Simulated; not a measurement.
# CdS (Hawleyite): how the settings move a relaxation

Question: which choices in the input matter for CdS (Hawleyite)?

Computed with an electronic-structure code (reference: DFT, PBEsol, PAW with the program's default frozen-core files, scalar-relativistic; relaxation of cell and atoms, unless a step's input says otherwise).

2 further runs of the same task are left out: 1 that didn't finish, 1 set aside as unsound or not needed. Runs told in other sessions of the task aren't counted.

### Step 1. Starting point

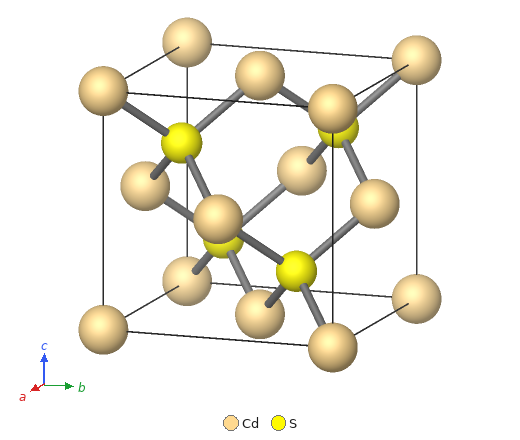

The starting structure, seen slightly off an axis (cadmium orange, sulfur yellow). Atoms on the faces are drawn again on the opposite ones. The cell drawn here is the conventional one.

As a file:

```cif
data_structure
_symmetry_space_group_name_H-M 'F-43m'
_symmetry_Int_Tables_number 216
_cell_length_a 5.8330
_cell_length_b 5.8330
_cell_length_c 5.8330
_cell_angle_alpha 90.000
_cell_angle_beta 90.000
_cell_angle_gamma 90.000
_cell_volume 198.46
loop_
_atom_site_label
_atom_site_type_symbol
_atom_site_symmetry_multiplicity
_atom_site_Wyckoff_symbol
_atom_site_fract_x
_atom_site_fract_y
_atom_site_fract_z
_atom_site_occupancy
Cd1 Cd 4 a 0.00000 0.00000 0.00000 1
S1 S 4 c 0.25000 0.25000 0.25000 1
```

### Step 2. Baseline

Input file input.yaml:

```yaml
crystal:
  lattice:
    - [0.0, 2.9165, 2.9165]
    - [2.9165, 0.0, 2.9165]
    - [2.9165, 2.9165, 0.0]
  atoms:
    - { symbol: Cd, position: [0.0, 0.0, 0.0] }
    - { symbol: S, position: [0.75, 0.75, 0.75] }
kpoints:
  mp_grid: { grid: [12, 12, 12] }
scf:
  occupations: { method: fermi_dirac, width: 0.05 }
hamiltonian:
  xc: pbesol
  pseudopotentials: { kind: paw }
relax:
  f_tol: 0.002
  max_steps: 80
  cell: {}
output:
  forces: true
  stress: true
```

Command:

```bash
dft run input.yaml --threads 1 --pin off --max-ram 3072MiB --backend cpu --events-out ev --progress --plain --runs-dir out
```

From the output:

```text
[...]
Basis set: ecut = 420 eV, 941 PW (Γ), exchange–correlation on 60×60×60 points (8 copies of the dense FFT grid, shifted against one another)
[...]
k-points: 72 of 1728 (time reversal used)
[...]
SCF iter   1: F=—  HF=-9070.228663 eV  |F-HF|=—  |Δ(HF+E_count)|=         —  Δρ=5.30e-3  dr2=1.89e-2  ethr=1.77e-3  ⟨swp⟩=5.5  Hψ=6017  notcnv=0
preconditioner: auto → none  [insulator: Δε(μ)=0.934 eV  Ē_g=12.225 eV  σ=0.050 eV  W_gap=1.00  n_scr=14 (ndim 8)  ℏωp=22.4 eV  f_vac=0.128  D(μ)=0.00/eV (n_scr^D=0)  ε∞_Penn≈4.3]
SCF iter   2: F=—  HF=-9070.223238 eV  |F-HF|=—  |Δ(HF+E_count)|=   5.43e-3  Δρ=1.09e-3  dr2=3.42e-4  ethr=7.27e-5  ⟨swp⟩=2.6  Hψ=2736  notcnv=0
[...]
relax step   1: F+E_penalty+E_count = -9070.22321400 eV  Δ(F+E_penalty+E_count) = +0.000e0 eV  max|allowed force component| = 1.527e-16 eV/Å  Δτ_max = 0.0000 Å  P = -0.271 GPa  Ω = 49.615 Å³  (6 SCF iters, dr2 threshold 1.00e-7 eV, accepted)
[...]
relax step   2: F+E_penalty+E_count = -9070.22343184 eV  Δ(F+E_penalty+E_count) = -2.178e-4 eV  max|allowed force component| = 7.055e-17 eV/Å  Δτ_max = 0.0000 Å  P = -0.007 GPa  Ω = 49.400 Å³  energy of the carried Pulay correction = +3.050e-5 eV  (4 SCF iters
[...]
SCF iter   4: F=—  HF=-9070.223403 eV  |F-HF|=—  |Δ(HF+E_count)|=  2.93e-10  Δρ=2.91e-7  dr2=5.20e-11  ethr=2.05e-12  ⟨swp⟩=2.0  Hψ=2089  notcnv=0
SCF iter   5: F=-9070.223403 eV  HF=-9070.223403 eV  |F-HF|=3.64e-12  |Δ(HF+E_count)|=  1.09e-11  Δρ=7.49e-8  dr2=2.54e-12  ethr=1.00e-12  ⟨swp⟩=5.0  Hψ=4682  notcnv=0
[...]
relax step   3: F+E_penalty+E_count = -9070.22340277 eV  Δ(F+E_penalty+E_count) = +2.908e-5 eV  max|allowed force component| = 5.667e-17 eV/Å  Δτ_max = 0.0000 Å  P = -0.007 GPa  Ω = 49.400 Å³  stress off target by 6.93e-3 GPa  SCF on the basis re-selected at t
[...]
SCF converged after 5 iterations
Free energy (F): -9070.223403 eV
[...]
E sigma→0 (E₀):  -9070.223403 eV
[...]
Fermi energy:    7.432923 eV
[...]
  P = ⅓ Tr σ = -0.0069 GPa (-0.069 kbar)
--- Relaxed structure (2 steps of the walk, 2 accepted, 1 SCFs on fresh bases) ---
[...]
```

It took 13 s on 1 thread of Arm Neoverse V1, shared host; peak memory 0.36 GiB.

### Step 3. Changing settings: mp_grid.grid [6, 6, 6], occupations.method tetrahedron_uncorrected, chi_scale 0.0, width left out

Changes to input.yaml since step 2:

```diff
@@ -9,5 +9,6 @@
 kpoints:
-  mp_grid: { grid: [12, 12, 12] }
+  mp_grid: { grid: [6, 6, 6] }
 scf:
-  occupations: { method: fermi_dirac, width: 0.05 }
+  occupations: { method: tetrahedron_uncorrected }
+  initial_density: { chi_scale: 0.0 }
 hamiltonian:
```

Command:

```bash
dft run input.yaml --threads 1 --pin off --max-ram 3072MiB --backend cpu --events-out ev --progress --plain --runs-dir out
```

The log of the run:

```text
Warning: relax: with tetrahedron occupations the Hellmann–Feynman forces and the energy need not agree along the walk (scf.occupations.method in the input reference, under Limitations); prefer a smearing scheme for the relaxation and re-run the relaxed geometry with tetrahedron occupations for the final energies/DOS
Engine: dft
Pseudopotentials: kind: paw
Pseudopotential: Cd, paw, valence charge 20, recommended cutoff 420 eV (normal), Cd.paw
Pseudopotential: S, paw, valence charge 6, recommended cutoff 420 eV (normal), S.paw
Functional definition: PBEsol
  exchange = pbesol_x
  correlation = pbesol_c
Crystal: 2 atoms, lattice volume = 49.615 Å³
Basis set: ecut = 420 eV, 941 PW (Γ), exchange–correlation on 60×60×60 points (8 copies of the dense FFT grid, shifted against one another)
Bands: 17, of which v1, the nominal top of the filled ones, is band 13 counted from 1 (12 counted from 0)
Symmetry: 24 space group operations
Space group: F-43m (ITA 216), of the structure as read, at distance tolerance 3.7e-5 Å
k-points: 16 of 216 (time reversal used)
Non-local potential: Cd, projectors of the file, l = 0: 3, l = 1: 2, l = 2: 2, l = 3: 1
Non-local potential: S, projectors of the file, l = 0: 2, l = 1: 2, l = 2: 2
PAW form: soft (Blöchl's): semilocal exchange-correlation on the pseudo side does not see the compensation charge
PAW frozen core: Cd, regenerated for the run's functional, and the local potential with it (the file was generated under x = pbe(κ = 0.804, μ = 0.2195149727645171), c = pbe(β = 0.06672455060314922))
PAW frozen core: S, regenerated for the run's functional, and the local potential with it (the file was generated under x = pbe(κ = 0.804, μ = 0.2195149727645171), c = pbe(β = 0.06672455060314922))
PAW one-centre angular grid: Cd, 590 points (default); XC on 64 Gauss nodes
PAW one-centre angular grid: S, 110 points (default); XC on 64 Gauss nodes
Initial density: superposition of atomic densities (chi_scale 0, normalization cell)
Initial wavefunctions: pseudopotential atomic-orbital guess
Functional: x = pbesol(κ = 0.804, μ = 0.12345679012345678), c = pbesol(β = 0.046)
SCF iter   1: F=—  HF=-9070.732527 eV  |F-HF|=—  |Δ(HF+E_count)|=         —  Δρ=4.00e-2  dr2=1.56e0  ethr=3.10e-3  ⟨swp⟩=4.7  Hψ=1301  notcnv=0
preconditioner: auto → none  [insulator: Δε(μ)=1.549 eV  Ē_g=11.815 eV  n_scr=14 (ndim 8)  ℏωp=22.4 eV  f_vac=0.066  ε∞_Penn≈4.6]
SCF iter   2: F=—  HF=-9070.282438 eV  |F-HF|=—  |Δ(HF+E_count)|=   4.50e-1  Δρ=2.26e-2  dr2=1.98e-1  ethr=3.10e-3  ⟨swp⟩=3.0  Hψ=678  notcnv=0
SCF iter   3: F=—  HF=-9070.223476 eV  |F-HF|=—  |Δ(HF+E_count)|=   5.90e-2  Δρ=7.43e-3  dr2=1.80e-2  ethr=7.63e-4  ⟨swp⟩=3.1  Hψ=641  notcnv=0
SCF iter   4: F=—  HF=-9070.220656 eV  |F-HF|=—  |Δ(HF+E_count)|=   2.82e-3  Δρ=2.07e-3  dr2=1.40e-3  ethr=6.91e-5  ⟨swp⟩=3.0  Hψ=480  notcnv=0
SCF iter   5: F=—  HF=-9070.220318 eV  |F-HF|=—  |Δ(HF+E_count)|=   3.39e-4  Δρ=2.44e-4  dr2=1.18e-5  ethr=5.40e-6  ⟨swp⟩=2.0  Hψ=504  notcnv=0
SCF iter   6: F=—  HF=-9070.220332 eV  |F-HF|=—  |Δ(HF+E_count)|=   1.43e-5  Δρ=4.07e-5  dr2=4.95e-7  ethr=4.54e-8  ⟨swp⟩=2.4  Hψ=499  notcnv=0
SCF iter   7: F=-9070.220332 eV  HF=-9070.220332 eV  |F-HF|=2.62e-9  |Δ(HF+E_count)|=   3.71e-7  Δρ=2.71e-6  dr2=2.21e-9  ethr=3.85e-10  ⟨swp⟩=4.0  Hψ=896  notcnv=0
SCF 1 converged in 7 iterations: F = -9070.220332 eV  dr2 = 2.21e-9
relax step   1: F+E_penalty+E_count = -9070.22033221 eV  Δ(F+E_penalty+E_count) = +0.000e0 eV  max|allowed force component| = 1.573e-16 eV/Å  Δτ_max = 0.0000 Å  P = -0.262 GPa  Ω = 49.615 Å³  (7 SCF iters, dr2 threshold 1.00e-7 eV, accepted)
Crystal: 2 atoms, lattice volume = 49.407 Å³
Initial density: handed on by an earlier stage of this run
Initial wavefunctions: those handed on with the density
iter 1 solved again at ethr=7.46e-8 eV; its pass at ethr=3.10e-3 eV (dr2=1.94e-5 eV) is discarded
SCF iter   1: F=—  HF=-9070.220547 eV  |F-HF|=—  |Δ(HF+E_count)|=         —  Δρ=1.62e-4  dr2=2.11e-5  ethr=7.46e-8  ⟨swp⟩=3.0  Hψ=1697  notcnv=0
preconditioner: auto → none  [insulator: Δε(μ)=1.012 eV  Ē_g=12.278 eV  n_scr=14 (ndim 8)  ℏωp=22.4 eV  f_vac=0.121  ε∞_Penn≈4.3]
SCF iter   2: F=—  HF=-9070.220538 eV  |F-HF|=—  |Δ(HF+E_count)|=   9.10e-6  Δρ=7.05e-5  dr2=2.55e-6  ethr=7.46e-8  ⟨swp⟩=3.0  Hψ=525  notcnv=0
SCF iter   3: F=—  HF=-9070.220537 eV  |F-HF|=—  |Δ(HF+E_count)|=   6.13e-7  Δρ=2.69e-5  dr2=3.11e-7  ethr=9.79e-9  ⟨swp⟩=2.2  Hψ=468  notcnv=0
SCF iter   4: F=-9070.220537 eV  HF=-9070.220537 eV  |F-HF|=1.51e-8  |Δ(HF+E_count)|=   8.92e-8  Δρ=8.64e-6  dr2=3.62e-8  ethr=6.62e-10  ⟨swp⟩=4.0  Hψ=896  notcnv=0
SCF 2 converged in 4 iterations: F = -9070.220537 eV  dr2 = 3.62e-8
relax step   2: F+E_penalty+E_count = -9070.22053698 eV  Δ(F+E_penalty+E_count) = -2.048e-4 eV  max|allowed force component| = 5.840e-17 eV/Å  Δτ_max = 0.0000 Å  P = -0.007 GPa  Ω = 49.407 Å³  energy of the carried Pulay correction = +2.910e-5 eV  (4 SCF iters, dr2 threshold 1.72e-7 eV, accepted)
Initial wavefunctions: pseudopotential atomic-orbital guess (no wavefunctions were taken with the density)
iter 1 solved again at ethr=1.20e-7 eV; its pass at ethr=3.10e-3 eV (dr2=3.13e-5 eV) is discarded
SCF iter   1: F=—  HF=-9070.220469 eV  |F-HF|=—  |Δ(HF+E_count)|=         —  Δρ=1.85e-5  dr2=6.53e-8  ethr=1.20e-7  ⟨swp⟩=3.0  Hψ=2168  notcnv=0
preconditioner: auto → none  [insulator: Δε(μ)=1.010 eV  Ē_g=12.280 eV  n_scr=14 (ndim 8)  ℏωp=22.4 eV  f_vac=0.121  ε∞_Penn≈4.3]
SCF iter   2: F=—  HF=-9070.220480 eV  |F-HF|=—  |Δ(HF+E_count)|=   1.06e-5  Δρ=6.99e-6  dr2=1.21e-8  ethr=2.51e-10  ⟨swp⟩=2.1  Hψ=545  notcnv=0
SCF iter   3: F=—  HF=-9070.220480 eV  |F-HF|=—  |Δ(HF+E_count)|=   1.46e-9  Δρ=3.28e-6  dr2=1.77e-9  ethr=4.66e-11  ⟨swp⟩=2.2  Hψ=467  notcnv=0
SCF iter   4: F=—  HF=-9070.220480 eV  |F-HF|=—  |Δ(HF+E_count)|=   1.08e-9  Δρ=7.66e-7  dr2=4.19e-10  ethr=6.80e-12  ⟨swp⟩=2.6  Hψ=540  notcnv=0
SCF iter   5: F=-9070.220480 eV  HF=-9070.220480 eV  |F-HF|=1.27e-11  |Δ(HF+E_count)|=  5.82e-11  Δρ=1.44e-7  dr2=8.41e-12  ethr=1.00e-12  ⟨swp⟩=4.0  Hψ=1299  notcnv=0
SCF 3 converged in 5 iterations: F = -9070.220480 eV  dr2 = 8.41e-12
relax step   3: F+E_penalty+E_count = -9070.22047970 eV  Δ(F+E_penalty+E_count) = +5.729e-5 eV  max|allowed force component| = 5.031e-17 eV/Å  Δτ_max = 0.0000 Å  P = -0.006 GPa  Ω = 49.407 Å³  stress off target by 6.06e-3 GPa  SCF on the basis re-selected at this cell (its energy is not comparable with the rows above)  (5 SCF iters)
basis re-selected at this cell: Δ(F+E_penalty+E_count) = +5.729e-5 eV, ΔP = +0.001 GPa vs the last step (what re-selecting the basis moved, of the pressure what is left beyond the Pulay correction that the steps carried, after the strain that the cell walked since its last selection, with what the two solves' SCF thresholds leave and, on support functions, any second-order correction that the steps lacked; it is no measure of the basis error at this ecutwfc). This SCF's stress stands 6.06e-3 GPa from its target on what of the cell is left free (relax.cell.stress_tol is 5.00e-2 GPa) and its largest allowed force component is 5.03e-17 eV/Å (relax.f_tol is 2.00e-3 eV/Å): within both
SCF converged after 5 iterations
Free energy (F): -9070.220480 eV
Harris-Foulkes:  -9070.220480 eV  (|F-HF|=1.27e-11)
Internal energy: -9070.220480 eV  (E = F + TS)
E sigma→0 (E₀):  -9070.220480 eV
Fermi energy:    6.866256 eV
--- Per-component energies (eV) ---
  E_band       = -507.712723
  E_kinetic    = 611.351675
  E_local      = -4006.575934  (includes V_loc(G=0)·N_el)
  E_nonlocal   = 65.412400
  E_hartree    = 1837.446941
  E_xc         = -271.273210
  E_vxc        = -308.006381  (∫ρ·V_xc dr)
  E_paw        = -4598.212797  (= ΣΔE_a)
  E_vpaw       = -544.788301  (= ΣTr[D̂ρ^β])
  E_aug_tail   = 0.000015  (compensation charges beyond the density's cutoff)
  E_ewald      = -2708.773478
  E_core_change = 0.403909  (= ΣΔE_core)
  E_smearing   = -0.000000  (= −TS)
  E_closure    = -0.000000  (closes the sum)
  Σ components = -9070.220480   (vs F -9070.220480, Δ=0.00e0)
--- Forces (eV/Å), atoms counted from 1 ---
  atom   1  Cd    -0.00000000     0.00000000     0.00000000
  atom   2  S      0.00000000    -0.00000000    -0.00000000
  max |Σ_I F_I| component: 4.63e-17 eV/Å
--- Stress (GPa, compression-positive) ---
       -0.006065       0.000000       0.000000
        0.000000      -0.006065       0.000000
        0.000000       0.000000      -0.006065
  P = ⅓ Tr σ = -0.0061 GPa (-0.061 kbar)
--- Band table (eV; the first three rows and the last of 16) ---
  k-point 0: bands = ["-94.3396", "-55.4419", "-55.4419", "-55.4419", "-5.5386", "-0.8762", "-0.8762", "-0.8762", "-0.3824", "-0.3824", "6.8663", "6.8663", "6.8663", "7.8764", "13.2832", "13.2832", "13.2832"]
  k-point 1: bands = ["-94.3396", "-55.4421", "-55.4420", "-55.4420", "-5.4281", "-0.8376", "-0.8376", "-0.7782", "-0.3834", "-0.3834", "5.3127", "6.6560", "6.6560", "9.0692", "12.9285", "13.6038", "13.6038"]
  k-point 2: bands = ["-94.3396", "-55.4424", "-55.4420", "-55.4420", "-5.2052", "-0.7746", "-0.7746", "-0.4039", "-0.3657", "-0.3657", "3.3911", "6.2743", "6.2743", "9.7253", "13.4488", "13.8318", "13.8318"]
  k-point 15: bands = ["-94.3396", "-55.4425", "-55.4423", "-55.4422", "-4.9585", "-0.6457", "-0.5967", "-0.4643", "-0.3399", "0.2147", "2.8735", "4.6299", "4.7026", "11.4432", "11.9009", "14.9241", "15.0805"]
--- Relaxed structure (2 steps of the walk, 2 accepted, 1 SCFs on fresh bases) ---
  F+E_penalty+E_count = -9070.22047970 eV   max|allowed force component| = 5.031e-17 eV/Å   (the final SCF, on the basis selected at the relaxed cell)
  cell:  # Å, volume = 49.4072 Å³
    - [1.4649194594574825e-34, 2.912417011609895, 2.912417011609895]
    - [2.912417011609895, 3.337468681546611e-33, 2.912417011609895]
    - [2.912417011609895, 2.912417011609895, 4.197312712097742e-33]
  atoms:
    - { symbol: Cd, position: [6.76865487055346e-34, -5.888179440237563e-34, -5.558001153869102e-34] }
    - { symbol: S, position: [0.7500000000000001, 0.7500000000000001, 0.7500000000000001] }
```

It took 3.6 s on 1 thread of Arm Neoverse V1, shared host; peak memory 0.28 GiB.

Changing the k-point mesh, smearing and start moves the energy by +1.5 meV/atom (σ→0 values). More than one kind of setting changed, and this run alone doesn't tell their shares apart. Cost: 16 SCF cycles against 15, 3.6 s against 13 s.

### Step 4. All runs together

| run | ending | energy change | pressure (GPa) | gap (eV) | force (eV/Å) | cycles | time |
| --- | --- | --- | --- | --- | --- | --- | --- |
| reference | converged | 0 | 0.0 | 1.01 | 0.00 | 15 | 13 s |
| 1: mp_grid.grid [6, 6, 6], occupations.method tetrahedron_uncorrected, chi_scale 0.0, width left out | converged | +1.5 meV/atom (σ→0) | 0.0 | 1.01 | 0.00 | 16 | 3.6 s |

Changing the k-point mesh, smearing and start moves the energy by +1.5 meV/atom (σ→0 values). More than one kind of setting changed, and this run alone doesn't tell their shares apart. Cost: 16 SCF cycles against 15, 3.6 s against 13 s.

These are semilocal Kohn-Sham gaps, which aren't the measured quantity. Such gaps usually fall short of the measured ones.
